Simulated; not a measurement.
# ZrSe2 (P-3m1): phonons and vibrational spectra

Task: relax ZrSe2 (P-3m1), then find its harmonic phonons.

Method: DFT PBEsol, scalar-relativistic, plane waves, PAW.

Experimental background.

“Stress-Tuned Optical Transitions in Layered 1T-MX2 (M= Hf, Zr, Sn; X= S, Se) Crystals” (2022, arxiv:2210.12074) quotes from earlier work for ZrSe2, 1T octahedral layered (bulk crystal): band gap (fundamental indirect gap, quoted from earlier experiment) 1.2 eV [Literature value; other experiments cited in the same table give 1.10 and 1.18 eV.].

“Near room-temperature intrinsic exchange bias in an Fe intercalated ZrSe2 spin glass” (2023, arxiv:2307.05595) reports for ZrSe2, 1T (CdI2 type), by Raman, 532 nm excitation (pristine crystal): Raman mode (Eg, in-plane) 147 cm⁻¹; Raman mode (A1g, out-of-plane) 194 cm⁻¹.

Report form: the programs' logs are mostly left out.

The database entry behind the starting cell differs from later determinations by our own check (c about 0.8 % long), so it need not match the best structure at ambient conditions.

### 1. Starting point

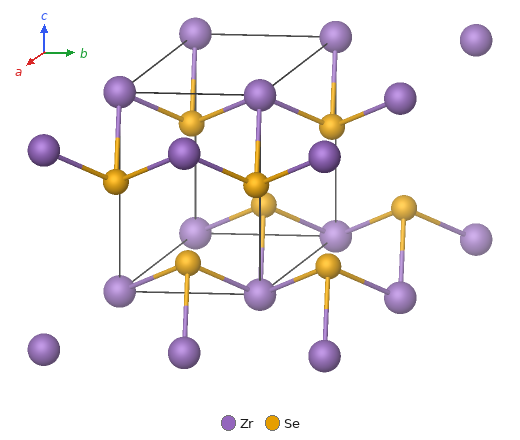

The cell as given, from a free direction (zirconium purple, selenium orange). 2×2×1 cells are drawn. Bonds to atoms that aren't drawn are left out. Some periodic images of atoms are drawn too.

### 2. Relaxation

Harmonic phonons are second derivatives at a point where the forces vanish, and they are wanted at zero stress, so atoms and cell are relaxed first.

input.yaml reads:

```yaml
crystal:
  lattice:
    - [3.798, 0.0, 0.0]
    - [-1.899, 3.2891644836, 0.0]
    - [0.0, 0.0, 6.192]
  atoms:
    - { symbol: Zr, position: [0.0, 0.0, 0.0] }
    - { symbol: Se, position: [0.3333333333, 0.6666666667, 0.25] }
    - { symbol: Se, position: [0.6666666667, 0.3333333333, 0.75] }
kpoints:
  mp_grid: { grid: [12, 12, 6] }
hamiltonian:
  xc: pbesol
scf:
  occupations: { method: gaussian, width: 0.02 }
output:
  forces: true
  stress: true
  eigenvalues: true
relax:
  adjacent_minimum: "off"
  f_tol: 0.005
  max_steps: 80
  cell: { stress_tol: 0.05 }
```

On the command line:

```
$ dft run input.yaml --threads 4 --pin off --max-ram 14336MiB --backend cpu --events-out ev --progress --plain --runs-dir out
```

It took 16 s on 4 threads of Arm Neoverse V2, shared host; peak memory 0.52 GiB; 60 s of CPU time.

Relaxation path:

```
step  energy less that of the first step (eV)  largest force component (eV/Å)  pressure (GPa)  volume (Å³)
   1                                   0.0000                          0.0866           -1.23        77.35
   2                                   0.0290                          0.4378            0.11        70.58
   3                                  -0.0192                          0.1597            0.93        73.79
   4                                  -0.0220                          0.0080           -0.04        73.99
   5                                  -0.0221                          0.0004            0.00        73.96
  6*                                  -0.0217                          0.0003            0.00        73.96
```

Relaxation steps marked * repeat the geometry before them on a plane-wave basis chosen anew for their cell, so energy and pressure can jump there. Relaxation step 2 was tried and not accepted.

Forces are held to the 12 operations that the run works with; a distortion that breaks them can't arise in this run.

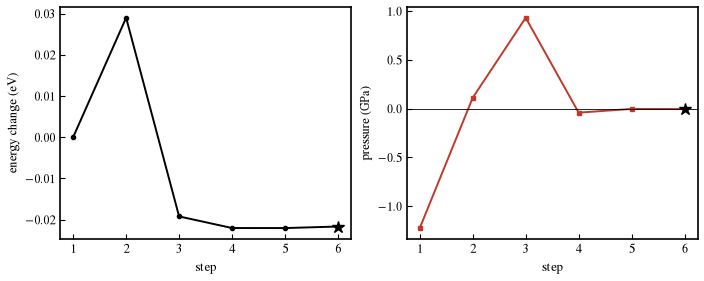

Energy and pressure along the relaxation. Stars mark steps on a basis chosen anew.

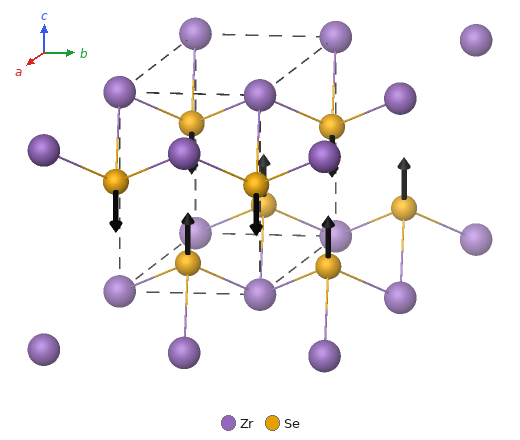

Displacements in the relaxation, exaggerated, measured against the changing cell; the longest in the cell stands for 0.05 Å. Bonds to atoms that aren't drawn are left out. 2×2×1 cells are drawn. Some periodic images of atoms are drawn too.

```
conventional cell, symmetrised  before  after  change
                         a (Å)   3.798  3.729  -1.8 %
                         b (Å)   3.798  3.729  -1.8 %
                         c (Å)   6.192  6.141  -0.8 %
              volume (Å³/atom)   25.78  24.65  -4.4 %
```

The atoms that moved most (Å, as changes of fractional coordinates times the final cell):

```
atom     dx     dy      dz  length
 Se2  0.000  0.000   0.052   0.052
 Se3  0.000  0.000  -0.052   0.052
```

The relaxed structure:

```cif
data_structure
_symmetry_space_group_name_H-M 'P 1'
_symmetry_Int_Tables_number 1
_cell_length_a 3.7293
_cell_length_b 3.7293
_cell_length_c 6.1409
_cell_angle_alpha 90.000
_cell_angle_beta 90.000
_cell_angle_gamma 120.000
_cell_volume 73.96
loop_
_atom_site_label
_atom_site_type_symbol
_atom_site_fract_x
_atom_site_fract_y
_atom_site_fract_z
_atom_site_occupancy
Zr1 Zr 0.00000 0.00000 0.00000 1
Se2 Se 0.33333 0.66667 0.25852 1
Se3 Se 0.66667 0.33333 0.74148 1
```

Numbers from this step:

* pressure: -0.004870 GPa
* volume per atom: 24.65 Å³
* gap on the k-mesh: 0.08992 eV
* direct gap on mesh: 1.017 eV

In this step the volume went from 25.78 to 24.65 Å³/atom.

### 3. Relaxing to small forces for the phonons

Phonons need a cell at rest on their own settings, so the relaxation is repeated with tight tolerances on forces and stress on the k mesh and occupations of the first response run.

input.yaml, the sections that differ from step 2:

```yaml
crystal:
  lattice:
    - [3.7292650385, 0.0, 0.0]
    - [-1.8646325192, 3.2296382608, 0.0]
    - [0.0, 0.0, 6.1409361975]
  atoms:
    - { symbol: Zr, position: [0.0, 0.0, 0.0] }
    - { symbol: Se, position: [0.3333333333, 0.6666666667, 0.2585222762] }
    - { symbol: Se, position: [0.6666666667, 0.3333333333, 0.7414777238] }
relax:
  adjacent_minimum: "off"
  f_tol: 0.001
  max_steps: 60
  cell: { stress_tol: 0.01 }
# kpoints, hamiltonian, scf, output: as in step 2
```

Run time: 7.2 s. Hardware: 4 threads; peak memory 0.51 GiB; 28 s of CPU time.

Little changed from the start: no atom moved by 0.005 Å and no cell edge by 0.1 %.

Numbers from this step:

* pressure: 0.001956 GPa
* gap on the k-mesh: 0.08997 eV

The largest force component left is 0.52 meV/Å and the pressure is 0.002 GPa, within the tolerances set. The cell now holds 24.65 Å³/atom.

### 4. Zone-centre response

The zone centre is the only wavevector solved here; it holds the modes that light can see, as far as symmetry allows. No field response is asked.

input.yaml, the sections that differ from step 3:

```yaml
crystal:
  lattice:
    - [3.7292439889, 0.0, 0.0]
    - [-1.8646219944, 3.2296200313, 0.0]
    - [0.0, 0.0, 6.139606515]
  atoms:
    - { symbol: Zr, position: [0.0, 0.0, 0.0] }
    - { symbol: Se, position: [0.3333333333, 0.6666666667, 0.2585630413] }
    - { symbol: Se, position: [0.6666666667, 0.3333333333, 0.7414369587] }
output:
  eigenvalues: true
phonons:
  method: dfpt
# kpoints, hamiltonian, scf: as in step 3
# relax: removed
```

Elapsed: 52 s, on 4 threads; peak memory 1.8 GiB; 3.2 min of CPU time.

This step gave:

```
sum-rule residual before enforcement                    : 3.10e-5 eV/Å²
point group                                             : -3m
highest optical mode at the zone centre (no LO-TO term) : 246.6 cm⁻¹
lowest optical zone-centre mode                         : 106.6 cm⁻¹
```

Without the LO-TO term. Patterns of degenerate modes are one choice out of their space. The modes at Γ (shares of kinetic energy by element, %):

```
mode  frequency (cm⁻¹)  symmetry  Zr %  Se %
   1               0.0  acoustic    37    63
   2               0.0  acoustic    37    63
   3               0.0  acoustic    37    63
   4             106.6        Eu    63    37
   5             106.6        Eu    63    37
   6             144.0        Eg     0   100
   7             144.0        Eg     0   100
   8             189.8       A1g     0   100
   9             246.6       A2u    63    37
```

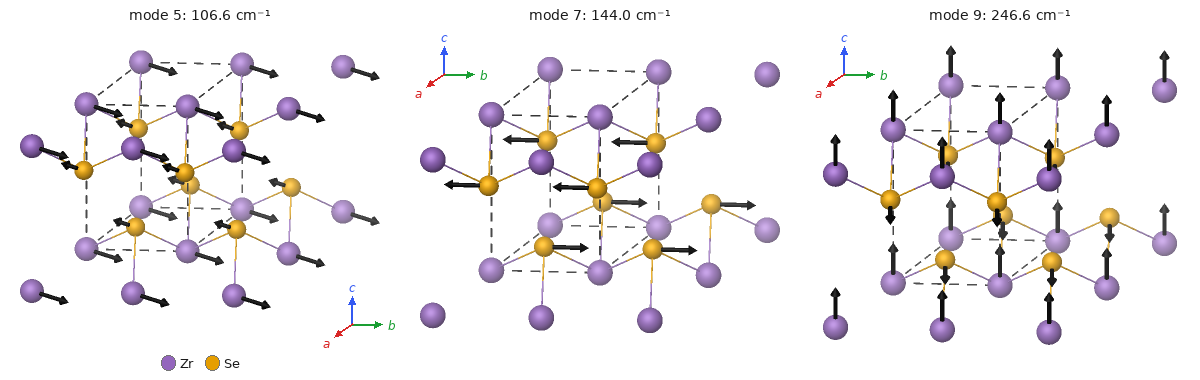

Displacement patterns of modes 5, 7 and 9 at Γ; arrows are exaggerated. Bonds to atoms that aren't drawn are left out. 2×2×1 cells are drawn. Some periodic images of atoms are drawn too.

Before it was imposed, the acoustic sum rule was missed by 3.1e-5 eV/Å². Small misses are needed for a sound result but don't prove that mesh and cutoff are converged. The lowest optical mode is real, 107 cm⁻¹.

### 5. What came out

```
space group after relaxation (within 0.01 Å)            : P-3m1
volume per atom                                         : 24.6 Å³
gap on the k-mesh                                       : 0.0900 eV
highest optical mode at the zone centre (no LO-TO term) : 247 cm⁻¹
lowest optical zone-centre mode                         : 107 cm⁻¹
imaginary modes at Γ (the only wavevector solved)       : none
```

What this shows: The structure is stable against zone-centre distortions, since no mode there is imaginary; other wavevectors were not solved, so zone-boundary instabilities are untested. Without the field, the optical modes at Γ span 107 to 247 cm⁻¹. No dispersion was computed. These are harmonic frequencies at zero temperature: anharmonic shifts, linewidths and thermal expansion are left out.

Calculation against experiment:

```
                            quantity  measured      PBEsol, PAW
   band gap (gap on the k-mesh) (eV)       1.2  0.09 (-1.11 eV)
     Raman mode, Eg, in-plane (cm⁻¹)       147     144 (-2.0 %)
Raman mode, A1g, out-of-plane (cm⁻¹)       194     190 (-2.2 %)
```

Measured values from arxiv:2210.12074 (2022) and arxiv:2307.05595 (2023).

Verdict: The band gap is off by -1.11 eV. Local and semilocal functionals usually give gaps below the measured ones. The computed gap is read on a k-mesh, which can miss the band edges. Zero-point and thermal motion shift the measured gap. The Raman mode is off by -2.0 %: good agreement. The Raman mode is off by -2.2 %: good agreement. The grades are ours: good and fair within 3 and 7 % for the Raman mode. Zero-point motion and thermal expansion are not in the computed Raman mode.

[Logs are printed without paths, hosts, clocks, repeated set-up lines and the standing remarks that a program may print on its own settings, such as how far it seeks lower states.]

[Hosts, paths, dates, database ids (printed as entryN), source tags and the programs' standing remarks are cut or masked in the printed files.]
